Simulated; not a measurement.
**GdTiSi: optical spectrum from first principles**

Aim: the dielectric function of GdTiSi, and the optical constants that follow from it.

Main program and level: unnamed code; DFT, PBE, plane-wave PAW, default files, scalar-relativistic, independent-particle optical response without local fields.

## Step 1: Set-up

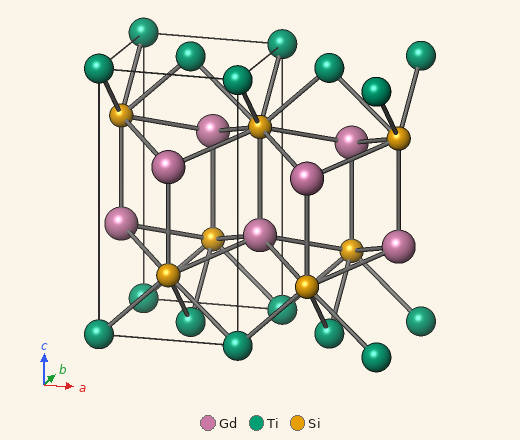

Start, viewed slightly off an axis; gadolinium pink, titanium teal, silicon orange. 2×1×1 cells are drawn. Some periodic images of atoms are drawn too.

## Step 2: Ground state and bands

First the ground state: is it a metal or has it a gap?

This step: DFT, PBE, plane-wave PAW, default files, scalar-relativistic, ground state.

Contents of input.yaml:

```yaml
crystal:
  lattice:
    - [4.046, 0.0, 0.0]
    - [0.0, 4.046, 0.0]
    - [0.0, 0.0, 7.64]
  atoms:
    - { symbol: Gd, position: [0.0, 0.5, 0.349], spin: 7.0 }
    - { symbol: Gd, position: [0.5, 0.0, 0.651], spin: 7.0 }
    - { symbol: Ti, position: [0.5, 0.5, 0.0], spin: 1.0 }
    - { symbol: Ti, position: [0.0, 0.0, 0.0], spin: 1.0 }
    - { symbol: Si, position: [0.0, 0.5, 0.756] }
    - { symbol: Si, position: [0.5, 0.0, 0.244] }
magnetization:
  spin_polarized: true
kpoints:
  mp_grid: { grid: [6, 6, 3] }
  band_path:
    path:
      - [[0.0, 0.0, 0.0], [0.0, 0.5, 0.0], [0.5, 0.5, 0.0], [0.0, 0.0, 0.0], [0.0, 0.0, 0.5], [0.0, 0.5, 0.5], [0.5, 0.5, 0.5], [0.0, 0.0, 0.5]]
      - [[0.0, 0.5, 0.0], [0.0, 0.5, 0.5]]
      - [[0.5, 0.5, 0.0], [0.5, 0.5, 0.5]]
    npoints: 7
scf:
  occupations: { method: fermi_dirac, width: 0.05 }
  n_extra_bands: 18
hamiltonian:
  xc: pbe
  pseudopotentials: { kind: paw }
output:
  forces: true
  stress: true
  populations: true
  write_bands: true
```

Run with:

```
$ dft run input.yaml --threads 4 --pin off --max-ram 8192MiB --backend cpu --events-out ev --progress --plain --runs-dir out
```

Numbers of over 12 decimals in the logs are rounded to 6 here.

The program printed:

```text
Gd: projections on atomic orbitals take those of the free atom [Kr 4d10] 4f7 5s2 5p6 5d1 6s2, of charge +0.00 (hamiltonian.pseudopotentials.projection_atoms); the dataset's partial waves leave at most 2.5e-4 of an orbital's norm unspanned inside its sphere
scf.n_extra_bands = 18 over 34 filled bands (N_el = 68.0): the run solves 52 bands
Engine: dft, aarch64-unknown-linux-gnu
Pseudopotentials: kind: paw
Pseudopotential: Gd, paw, valence charge 18, recommended cutoff 420 eV (normal), Gd.paw
Pseudopotential: Ti, paw, valence charge 12, recommended cutoff 420 eV (normal), Ti.paw
Pseudopotential: Si, paw, valence charge 4, recommended cutoff 420 eV (normal), Si.paw
Functional definition: PBE
  parameter kappa = 0.804
  parameter beta = 0.066725
  exchange = pbe_x(kappa = kappa, mu = beta*pi^2/3)
  correlation = pbe_c(beta = beta)
Crystal: 6 atoms, lattice volume = 125.068 Å³
Basis set: ecut = 420 eV, 2457 PW (Γ), exchange–correlation on 60×60×108 points (8 copies of the dense FFT grid, shifted against one another)
Bands: 52, of which v1, the nominal top of the filled ones, is band 34 counted from 1 (33 counted from 0)
Symmetry: 16 space group operations
Space group: P4/nmm (ITA 129), of the structure as read, at distance tolerance 5.0e-5 Å
Magnetic group: BNS 129.411 (UNI 1071), of the structure as read, at distance tolerance 5.0e-5 Å
k-points: 20 of 108
Non-local potential: Gd, projectors of the file, l = 0: 3, l = 1: 2, l = 2: 2, l = 3: 3
Non-local potential: Ti, projectors of the file, l = 0: 3, l = 1: 2, l = 2: 3, l = 3: 1
Non-local potential: Si, projectors of the file, l = 0: 2, l = 1: 2, l = 2: 2
PAW form: soft (Blöchl's): semilocal exchange-correlation on the pseudo side does not see the compensation charge
PAW one-centre angular grid: Gd, 590 points (default); XC on 64 Gauss nodes
PAW one-centre angular grid: Ti, 590 points (default); XC on 64 Gauss nodes
PAW one-centre angular grid: Si, 110 points (default); XC on 64 Gauss nodes
Initial density: superposition of atomic densities (chi_scale 0.1, normalization cell)
Starting moments: Σ|m| = 16 μB on 4 of 6 sites
Initial wavefunctions: pseudopotential atomic-orbital guess
Functional: x = pbe(κ = 0.804, μ = 0.219515), c = pbe(β = 0.066725)
SCF iter   1: F=—  HF=-24939.884778 eV  |F-HF|=—  |Δ(HF+E_count)|=         —  Δρ=3.66e-2 (↑3.66e-2 ↓3.52e-2)  dr2=6.53e0  dr2_m=8.61e-1  M=14.565 μB ∫|m|=14.692 μB  β_m=0.30  ethr=3.10e-3  ⟨swp⟩=6.5  Hψ=8815  notcnv=0
Mixer restart at iter 1: flushing history
preconditioner: auto → Kerker (q_TF=auto, 2.465 Å⁻¹)  [metal: Δε(μ)=0.032 eV  Ē_g=9.264 eV  σ=0.050 eV  W_gap=0.16  n_scr=36 (ndim 8)  ℏωp=23.0 eV  f_vac=0.000  D(μ)=6.79/eV (n_scr^D=58)]
spin=Collinear: Kerker preconditioning applied to the charge; magnetization (m = ρ↑ − ρ↓) channel mixes plain (no charge-response kernel on spin).
SCF iter   2: F=—  HF=-24939.388244 eV  |F-HF|=—  |Δ(HF+E_count)|=   4.97e-1  Δρ=2.92e-2 (↑2.44e-2 ↓2.92e-2)  dr2=4.56e0  dr2_m=5.29e-1  M=14.589 μB ∫|m|=14.719 μB  β_m=0.65  ethr=3.10e-3  ⟨swp⟩=2.9  Hψ=3505  notcnv=0  defer=112
SCF iter   3: F=—  HF=-24939.238520 eV  |F-HF|=—  |Δ(HF+E_count)|=   1.50e-1  Δρ=1.12e-2 (↑5.94e-3 ↓1.12e-2)  dr2=9.96e-1  dr2_m=3.10e-2  M=14.657 μB ∫|m|=14.824 μB  β_m=0.66  ethr=3.10e-3  ⟨swp⟩=3.0  Hψ=3785  notcnv=0  defer=111
SCF iter   4: F=—  HF=-24939.133360 eV  |F-HF|=—  |Δ(HF+E_count)|=   1.05e-1  Δρ=7.23e-3 (↑7.23e-3 ↓3.04e-3)  dr2=8.08e-2  dr2_m=1.71e-2  M=14.585 μB ∫|m|=15.219 μB  β_m=0.58  ethr=1.46e-3  ⟨swp⟩=3.1  Hψ=4554  notcnv=0  defer=128
SCF iter   5: F=—  HF=-24939.196840 eV  |F-HF|=—  |Δ(HF+E_count)|=   6.35e-2  Δρ=5.94e-3 (↑5.94e-3 ↓2.55e-3)  dr2=4.72e-2  dr2_m=1.90e-2  M=14.478 μB ∫|m|=15.416 μB  β_m=0.79  ethr=1.19e-4  ⟨swp⟩=3.3  Hψ=4264  notcnv=0  defer=130
SCF iter   6: F=—  HF=-24939.262791 eV  |F-HF|=—  |Δ(HF+E_count)|=   6.60e-2  Δρ=4.79e-3 (↑4.79e-3 ↓2.76e-3)  dr2=2.64e-2  dr2_m=1.61e-2  M=14.285 μB ∫|m|=15.715 μB  β_m=0.86  ethr=6.94e-5  ⟨swp⟩=2.9  Hψ=3433  notcnv=0  defer=130
SCF iter   7: F=—  HF=-24939.275840 eV  |F-HF|=—  |Δ(HF+E_count)|=   1.30e-2  Δρ=1.96e-3 (↑1.96e-3 ↓7.15e-4)  dr2=1.51e-2  dr2_m=8.96e-4  M=13.971 μB ∫|m|=16.217 μB  β_m=0.94  ethr=3.88e-5  ⟨swp⟩=2.6  Hψ=4526  notcnv=0  defer=119
SCF iter   8: F=—  HF=-24939.277300 eV  |F-HF|=—  |Δ(HF+E_count)|=   1.46e-3  Δρ=2.51e-4 (↑2.51e-4 ↓2.21e-4)  dr2=6.28e-4  dr2_m=2.40e-5  M=14.013 μB ∫|m|=16.147 μB  β_m=0.97  ethr=2.22e-5  ⟨swp⟩=2.1  Hψ=3069  notcnv=0  defer=119
SCF iter   9: F=—  HF=-24939.277338 eV  |F-HF|=—  |Δ(HF+E_count)|=   3.81e-5  Δρ=1.12e-4 (↑1.12e-4 ↓5.57e-5)  dr2=4.19e-5  dr2_m=4.32e-6  M=14.015 μB ∫|m|=16.142 μB  β_m=0.98  ethr=9.24e-7  ⟨swp⟩=2.0  Hψ=2441  notcnv=0  defer=119
[...]
Mixer restart at iter 11: flushing history
SCF iter  12: F=—  HF=-24939.239315 eV  |F-HF|=—  |Δ(HF+E_count)|=   4.32e-1  Δρ=4.49e-3 (↑4.06e-3 ↓4.49e-3)  dr2=2.15e-3  dr2_m=2.08e-2  M=15.511 μB ∫|m|=15.652 μB  β_m=0.93  ethr=7.35e-5  ⟨swp⟩=3.1  Hψ=4346  notcnv=0  defer=119
SCF iter  13: F=—  HF=-24939.232978 eV  |F-HF|=—  |Δ(HF+E_count)|=   6.34e-3  Δρ=1.02e-3 (↑1.02e-3 ↓7.82e-4)  dr2=6.47e-4  dr2_m=8.82e-4  M=15.470 μB ∫|m|=15.617 μB  β_m=0.96  ethr=3.17e-6  ⟨swp⟩=2.2  Hψ=4185  notcnv=0  defer=122
SCF iter  14: F=—  HF=-24939.233015 eV  |F-HF|=—  |Δ(HF+E_count)|=         —  Δρ=5.11e-4 (↑4.04e-4 ↓5.11e-4)  dr2=5.03e-5  dr2_m=2.26e-4  M=15.441 μB ∫|m|=15.590 μB  ethr=9.51e-7  ⟨swp⟩=2.0  Hψ=3929  notcnv=0  defer=114
Mixer restart at iter 14: flushing history
SCF iter  15: F=—  HF=-24939.277344 eV  |F-HF|=—  |Δ(HF+E_count)|=         —  Δρ=1.33e-5 (↑1.33e-5 ↓1.24e-5)  dr2=2.62e-7  dr2_m=1.51e-7  M=14.007 μB ∫|m|=16.148 μB  β_m=0.96  ethr=1.86e-9  ⟨swp⟩=5.8  Hψ=6379  notcnv=0  defer=109
SCF iter  16: F=—  HF=-24939.277344 eV  |F-HF|=—  |Δ(HF+E_count)|=   1.73e-7  Δρ=9.97e-6 (↑7.08e-6 ↓9.97e-6)  dr2=1.28e-7  dr2_m=5.31e-8  M=14.007 μB ∫|m|=16.148 μB  β_m=0.95  ethr=3.85e-10  ⟨swp⟩=2.0  Hψ=3740  notcnv=0  defer=110
SCF iter  17: F=—  HF=-24939.277344 eV  |F-HF|=—  |Δ(HF+E_count)|=   6.72e-8  Δρ=4.78e-6 (↑4.78e-6 ↓4.08e-6)  dr2=3.09e-8  dr2_m=1.62e-8  M=14.006 μB ∫|m|=16.148 μB  β_m=0.89  ethr=1.88e-10  ⟨swp⟩=2.1  Hψ=3424  notcnv=0  defer=110
SCF iter  18: F=—  HF=-24939.277344 eV  |F-HF|=—  |Δ(HF+E_count)|=   3.41e-9  Δρ=3.58e-6 (↑3.58e-6 ↓2.94e-6)  dr2=1.11e-7  dr2_m=7.61e-10  M=14.006 μB ∫|m|=16.148 μB  β_m=0.81  ethr=4.54e-11  ⟨swp⟩=2.0  Hψ=3410  notcnv=0  defer=110
SCF iter  19: F=-24939.277344 eV  HF=-24939.277344 eV  |F-HF|=6.59e-9  |Δ(HF+E_count)|=   5.02e-9  Δρ=1.00e-6 (↑1.00e-6 ↓4.74e-7)  dr2=7.53e-9  dr2_m=2.35e-10  M=14.006 μB ∫|m|=16.148 μB  ethr=4.54e-11  ⟨swp⟩=8.7  Hψ=8416  notcnv=0
SCF 1 converged in 19 iterations: F = -24939.277344 eV  dr2 = 7.53e-9
  greatest PAW one-centre occupation: 0.999 electrons in one spin orbital (limit 2), on the Ti atom at site 3 (counted from 0), in its partial waves of l = 0
NSCF: frozen V_eff on 66 k-points
SCF converged after 19 iterations
Magnetization: 14.0060 μB (41.0030 up, 26.9970 down)
Absolute magnetization: 16.1484 μB (∫|ρ↑−ρ↓|, with the PAW one-centre terms)
Spin contamination: 0.9174 ħ² per cell (⟨S²⟩ above its minimum at these occupations)
Per-site moments (μB) at R_I (Å): [(7.122527, 1.225658), (7.122527, 1.225658), (-0.396194, 1.134759), (-0.396194, 1.134759), (-0.034065, 1.134759), (-0.034065, 1.134759)]
Free energy (F): -24939.277344 eV
Harris-Foulkes:  -24939.277344 eV  (|F-HF|=6.59e-9)
Internal energy: -24939.236790 eV  (E = F + TS)
E sigma→0 (E₀):  -24939.257067 eV
Entropy (-TS):   -0.040555 eV (-6.759 meV/atom)
Fermi energy:    12.182320 eV
--- Per-component energies (eV) ---
  E_band       = -330.829166
  E_kinetic    = 1435.953556
  E_local      = -6155.631962  (includes V_loc(G=0)·N_el)
  E_nonlocal   = 641.590964
  E_hartree    = 2573.339372
  E_xc         = -775.496592
  E_vxc        = -848.019482  (∫ρ·V_xc dr)
  E_paw        = -16017.308492  (= ΣΔE_a)
  E_vpaw       = -551.404586  (= ΣTr[D̂ρ^β])
  E_aug_tail   = 0.000239  (compensation charges beyond the density's cutoff)
  E_ewald      = -6641.683875
  E_smearing   = -0.040555  (= −TS)
  E_closure    = 0.000000  (closes the sum)
  Σ components = -24939.277344   (vs F -24939.277344, Δ=0.00e0)
--- Forces (eV/Å), atoms counted from 1 ---
  atom   1  Gd    -0.00000000     0.00000000    -0.07145876
  atom   2  Gd     0.00000000     0.00000000     0.07145876
  atom   3  Ti     0.00000000     0.00000000     0.00000000
  atom   4  Ti     0.00000000     0.00000000     0.00000000
  atom   5  Si     0.00000000     0.00000000     0.68036914
  atom   6  Si     0.00000000     0.00000000    -0.68036914
  max |Σ_I F_I| component: 1.11e-16 eV/Å
--- Stress (GPa, compression-positive) ---
       -0.191365       0.000000       0.000000
        0.000000      -0.191365       0.000000
        0.000000       0.000000      -0.083016
  P = ⅓ Tr σ = -0.1552 GPa (-1.552 kbar)
--- Band table (eV; the first three rows and the last of 40) ---
  k-point 0 ↑: bands = [... 30 lower, 8.0553, 8.0659, 8.2202, 9.9083, 10.6941, 10.6941, 10.7898, 11.1806, ... 14 higher]
  k-point 1 ↑: bands = [... 30 lower, 8.0561, 8.0640, 8.3025, 9.3462, 10.7656, 10.7656, 11.0205, 11.6027, ... 14 higher]
  k-point 2 ↑: bands = [... 30 lower, 8.0639, 8.0658, 8.4486, 9.9173, 10.1631, 10.4979, 10.6484, 11.1745, ... 14 higher]
  k-point 19 ↓: bands = [... 30 lower, 13.1618, 13.1618, 13.2681, 13.2681, 13.2711, 13.2711, 13.2905, 13.2905, ... 14 higher]
--- Löwdin populations: 6 sites ---
  site symbol       q [e]    m [muB]
     0     Gd     17.8360     7.5426
     1     Gd     17.8360     7.5426
     2     Ti     11.4516    -0.5000
     3     Ti     11.4516    -0.5000
     4     Si      4.5445    -0.0492
     5     Si      4.5445    -0.0492
  spilling = 0.004937 (of n_electrons = 68.000000)
```

Wall time 35 s (4 threads of Arm Neoverse N1, shared host); peak memory 0.77 GiB; 2 min of CPU time.

This step gave:

```
free energy            : -24939.2773 eV
Fermi energy           : 12.18 eV
magnetization          : 14.01 μB
absolute magnetization : 16.15 μB
site moments           : 7.123, 7.123, -0.3962, -0.3962, -0.03407, -0.03407 μB
electrons              : 68
symmetry operations    : 16
pressure               : -0.1552 GPa
volume                 : 125.1 Å³
gap on the path        : 0 eV
```

There are states at the Fermi level within the smearing, so the occupations stay smeared and the carriers get a Drude term. The cell is left with a pressure of -0.2 GPa and forces up to 0.68 eV/Å, as it stands unrelaxed at this level.

Both spins together. The electronic bands at the labelled points (eV, zero at the Fermi level; # counts the bands kept):

```
    point    #33    #34    #35    #36    #37    #38    #39   #40
        Γ  -0.11  -0.07  -0.07   0.01   0.13   0.13   0.57  0.74
        X  -0.47  -0.47   0.22   0.22   0.27   0.27   0.49  0.49
        M  -0.38  -0.38  -0.34  -0.34  -0.33  -0.33   0.33  0.33
        Γ  -0.11  -0.07  -0.07   0.01   0.13   0.13   0.57  0.74
        Z  -0.28  -0.28  -0.13  -0.13  -0.10  -0.10  -0.01  0.35
        R  -0.24  -0.24   0.32   0.32   0.56   0.56   0.70  0.70
        A  -0.55  -0.55  -0.37  -0.37  -0.37  -0.37   0.21  0.21
        Z  -0.28  -0.28  -0.13  -0.13  -0.10  -0.10  -0.01  0.35
jump to X  -0.47  -0.47   0.22   0.22   0.27   0.27   0.49  0.49
        R  -0.24  -0.24   0.32   0.32   0.56   0.56   0.70  0.70
jump to M  -0.38  -0.38  -0.34  -0.34  -0.33  -0.33   0.33  0.33
        A  -0.55  -0.55  -0.37  -0.37  -0.37  -0.37   0.21  0.21
```

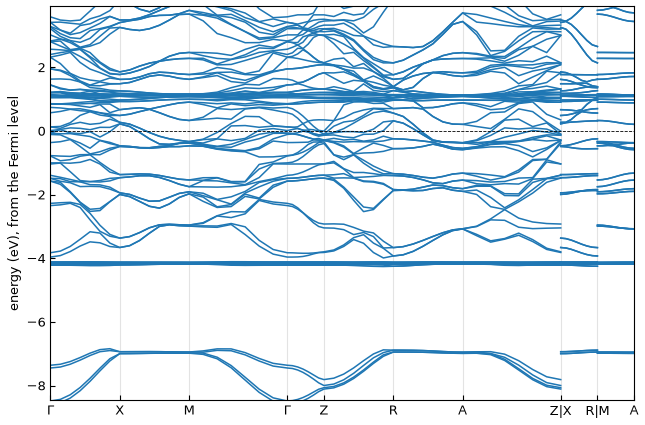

Electronic bands along the path.

(Part 1 of 2 ends here.)

[Logs are printed without paths, hosts, clocks, repeated set-up lines and the standing remarks that a program may print on its own settings, such as how far it seeks lower states.]

[Hosts, paths, dates, database ids (printed as entryN), source tags and the programs' standing remarks are cut or masked in the printed files.]
